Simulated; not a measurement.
# Band structure of SiO

A single layer of SiO with a rectangular cell, 2.1 Å from its lowest to its highest nuclei, a = 4.512 Å and b = 2.682 Å in the plane. The bands below were computed with PBE (a plane-wave cutoff of 420 eV and 6 × 10 × 1 k-points). Dots are the computed points. Zero is the top of the valence band.

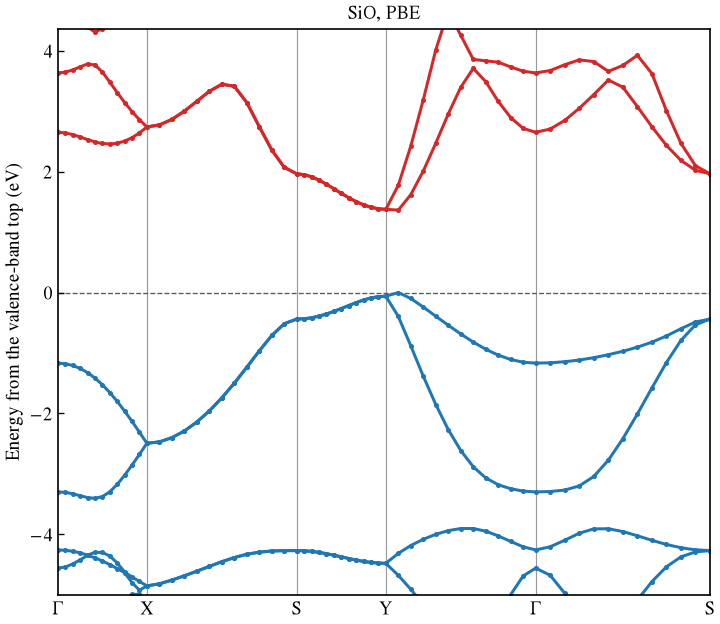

Both band edges lie between Y and Γ (about 8 % of the way from Y) on this path. The smallest gap on the path, 1.36 eV, is a vertical one to within 0.01 eV. The top valence bands (2 of them) reach down to −3.4 eV. PBE as a rule gives too small a gap, so the measured one is probably larger.

| point | highest filled (eV) | lowest empty (eV) | difference (eV) |
| --- | --- | --- | --- |
| Γ | −1.17 | 2.65 | 3.82 |
| X | −2.49 | 2.74 | 5.23 |
| S | −0.44 | 1.96 | 2.40 |
| Y | −0.06 | 1.38 | 1.44 |

Cost of the run (SCF and bands, PBE, SiO, 4 atoms, k-mesh 6×10×1, cutoff 420 eV): 1.9 s of wall time on 4 threads of AMD EPYC 9R45 (Zen 5), shared host.
